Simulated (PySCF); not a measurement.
# CH3I (methyl iodide) at B3LYP/def2-SVPD (core potential)

Aim: the vertical electron affinity of CH3I (methyl iodide) at B3LYP/def2-SVPD (core potential), from 2 runs. 

Program for the calculation: PySCF 2.14.0.

1 further run of the same task is left out (set aside as unsound or not needed).

**Experimental background.**

From NIST CCCBDB, for the gas: dipole moment 1.62 D.

The results are compared with them further down.

### Step 1. The system as given

The species is CH3I (5 atoms), meant as a singlet with charge 0. SMILES: `CI`. Geometry: relaxed at PBE0-D4/def2-TZVP.

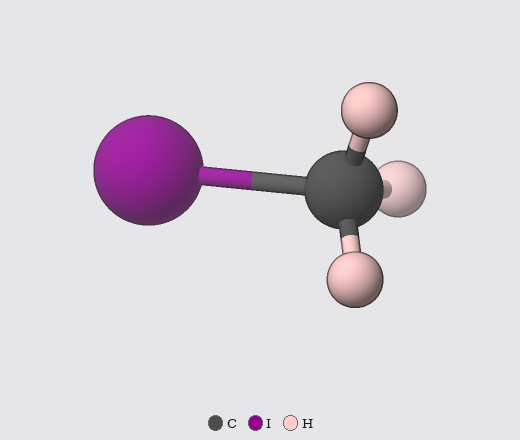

The structure, seen from a chosen angle (carbon dark grey, iodine purple, hydrogen pink).

### Step 2. A single-point energy at B3LYP/def2-SVPD (core potential)

input.py reads:

```python
# CI
from pyscf import gto, dft

system = gto.M(
    atom='''
C     -0.044100    -0.162730     0.153180
I      0.368060     1.358130    -1.278460
H      0.760650    -0.889590     0.103440
H     -0.088230     0.307420     1.130650
H     -0.996380    -0.613220    -0.108810
''',
    spin=0,
    ecp={'I': 'def2-svp'},
    basis='def2-svpd',
    charge=0,
    max_memory=1860,
    verbose=3,
)

myscf = dft.RKS(system, xc='b3lyp')
myscf.grids.level = 5
myscf.conv_tol = 1e-10
myscf.kernel()
if not myscf.converged:
    myscf = myscf.newton().run(myscf.mo_coeff, myscf.mo_occ)

energy = myscf.e_tot
print('E(%s) = %.9f' % ('B3LYP', energy))
```

On the command line:

```console
$ OMP_NUM_THREADS=1 python input.py
```

Log:

```text
converged SCF energy = -337.677985387754
E(B3LYP) = -337.677985388
```

It took 11 s on 1 thread of Arm Neoverse V1, shared host; peak memory 0.39 GiB.

### Step 3. The doublet anion at the same level

input.py reads:

```python
from pyscf import gto, dft

system = gto.Mole()
system.atom = '''
C   -0.044100  -0.162730   0.153180
I    0.368060   1.358130  -1.278460
H    0.760650  -0.889590   0.103440
H   -0.088230   0.307420   1.130650
H   -0.996380  -0.613220  -0.108810
'''
system.ecp = {'I': 'def2-svp'}
system.charge = -1
system.max_memory = 1860
system.spin = 1
system.verbose = 3
system.basis = 'def2-svpd'
system.build()

calc0 = dft.UKS(system, xc='b3lyp')
calc0.grids.level = 5
calc0.conv_tol = 1e-10
calc0.kernel()
if not calc0.converged:
    calc0 = calc0.newton().run(calc0.mo_coeff, calc0.mo_occ)

energy = calc0.e_tot
print('E(%s) = %.9f' % ('B3LYP', energy))
```

On the command line:

```console
$ OMP_NUM_THREADS=1 python input.py
```

Log:

```text
WARN: HOMO -0.67728504102562 >= LUMO -0.677285041025621

WARN: HOMO 0.200414854398324 >= LUMO 0.200415228973141

converged SCF energy = -337.657037117794  <S^2> = 0.75152246  2S+1 = 2.0015219
E(B3LYP) = -337.657037118
```

Wall time 23 s (1 thread of Arm Neoverse V1, shared host); peak memory 0.4 GiB.

### Step 4. Summary of results

At B3LYP/def2-SVPD (core potential):

```
                                         quantity          value
                       singlet CH3I: total energy  -337.67799 Eh
                      singlet CH3I: dipole moment         1.66 D
                        singlet CH3I: HOMO energy       -7.06 eV
                        singlet CH3I: LUMO energy       -1.16 eV
                      singlet CH3I: HOMO–LUMO gap        5.90 eV
                      doublet anion: total energy  -337.65704 Eh
doublet anion: HOMO energy (highest over α and β)        2.11 eV
 doublet anion: LUMO energy (lowest over α and β)        3.35 eV
                              doublet anion: ⟨S²⟩          0.752
vertical electron affinity (to the doublet anion)      -0.570 eV
```

What this shows: The anion lies 0.57 eV (55.0 kJ/mol) above the neutral: the electron isn't bound at this level, and such a value depends on the basis. At B3LYP/def2-SVPD: Experiment gives 1.62 D for the dipole moment (NIST CCCBDB), so the computed value is 0.04 D (2.7 %) too high. Mulliken charges (doublet anion) run from -0.94 on I2 to +0.27 on C1; in a basis this large or diffuse they mean little. The HOMO (doublet anion) lies at positive energy, 2.11 eV; only total energies tell whether the electron is bound.
